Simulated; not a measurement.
**What do other settings change for liquid 96GeO2-4CaO (mol %) at 2500 K (71 atoms)?**

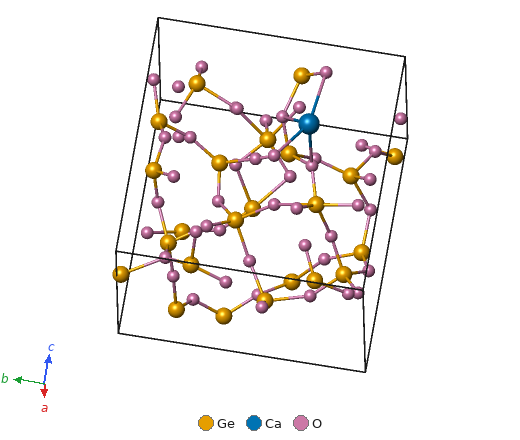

The cell (germanium orange, calcium blue, oxygen pink). Bonds to atoms that aren't drawn are left out. Some periodic images of atoms are drawn too.

Density of this cell: 3.67 g/cm³. The cell holds 71 atoms: 23 Ge, 1 Ca and 47 O. Cell: a = 10.367 Å, b = 10.367 Å, c = 10.367 Å, α = 90.0°, β = 90.0°, γ = 90.0°. 71 atoms (23 Ge, 1 Ca, 47 O) placed at random at 3.67 g/cm³, melted at 4000 K for 10 ps at fixed volume with the Morse and Coulomb pair potential with partial charges (Pedone, Malavasi, Menziani, Cormack and Segre, J. Phys. Chem. B 110, 11780 (2006)). Snapshot at the end of a hold of 10 ps at 2500 K and fixed volume.

Geometry: as in the input.

Reference run: Kohn-Sham DFT, PBE, PAW (set soft_2), plane waves, cutoff 420 eV, Γ point, fermi-dirac smearing of 0.025 eV.

```
r.m.s. force component                           : 2.735 eV/Å
pressure                                         : 6.61 GPa
gap (highest filled to lowest empty level) : 0.3785 eV
SCF cycles                                       : 11
time                                             : 2.6 min on 4 threads of Intel Xeon 6975P-C (Granite Rapids), shared host
```

**Question.** The same geometry is run again with each of these changes. How far do the results move, and how long does each run take?
- own harder PAW set (930 eV)
- spin polarised
- functional r2SCAN (500 eV)
- functional RPBE
- cutoff 300 eV
- charge +1 (spin polarised)
- functional PBEsol

Differences are against the plane-wave reference (Kohn-Sham DFT, PBE, PAW (set soft_2), plane waves), whose r.m.s. force component is 2.73 eV/Å. Energies are set beside the reference only for runs with its functional, potentials and electron count. The program adds a Pulay correction for the finite basis to its stress, so pressure follows the cutoff otherwise than in a code without one. Times are for 4 threads of Intel Xeon 6975P-C (Granite Rapids), shared host. The reference's time includes Bader charges, ELF and grids, which some other runs skip.

```tsv
run	Δ force, r.m.s. (meV/Å)	share of r.m.s. force (%)	Δ energy (meV/atom)	Δ pressure (GPa)	Δ gap (eV)	cycles	time	host memory (GiB)
reference	-	-	-	-	-	11	2.6 min	1.6
own harder PAW set (930 eV)	19.0	0.695	-	-0.149	0.0034	14	34 s	4.5
spin polarised §	0.015	6.0e-4	0	0	-1.0e-4	21	16 s	2.3
functional r2SCAN (500 eV)	204	7.44	-	-5.64	0.453	10	20 s	3.2
functional RPBE	85.1	3.11	-	2.85	0.0612	11	8 s	1.6
cutoff 300 eV	85.5	3.13	340	0.617	-0.0271	10	5.2 s	1.1
charge +1 (spin polarised)	247	9.04	-	-	-	28	27 s	2.5
functional PBEsol	122	4.46	-	-3.63	-0.0337	11	7.8 s	1.5
```

§ No starting moments were typed, so this run doesn't test for magnetism.

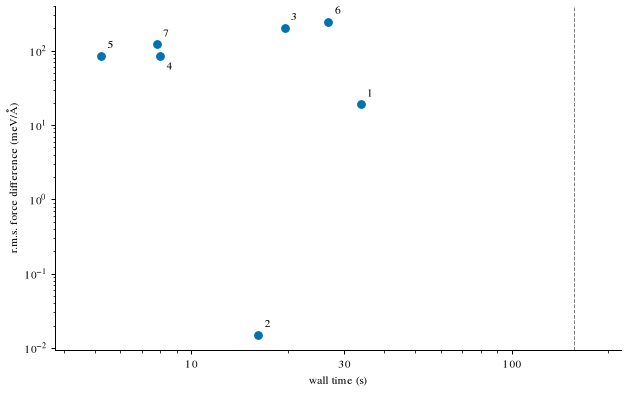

Force difference from the reference against wall time; the dashed line marks the reference's time. Points: 1 own harder PAW set (930 eV); 2 spin polarised; 3 functional r2SCAN (500 eV); 4 functional RPBE; 5 cutoff 300 eV; 6 charge +1 (spin polarised); 7 functional PBEsol.

Among the changes of functional, dispersion, potentials or spin set against this reference that can be judged, functional r2SCAN (500 eV) moves the forces most, by 204 meV/Å r.m.s. (7.4 %). Left aside here: spin polarised (0.015 meV/Å). The setting cutoff 300 eV changes forces by 86 meV/Å r.m.s. 

[Logs are printed without paths, hosts, clocks, repeated set-up lines and the standing remarks that a program may print on its own settings, such as how far it seeks lower states.]

[Hosts, paths, dates, database ids (printed as entryN), source tags and the programs' standing remarks are cut or masked in the printed files.]
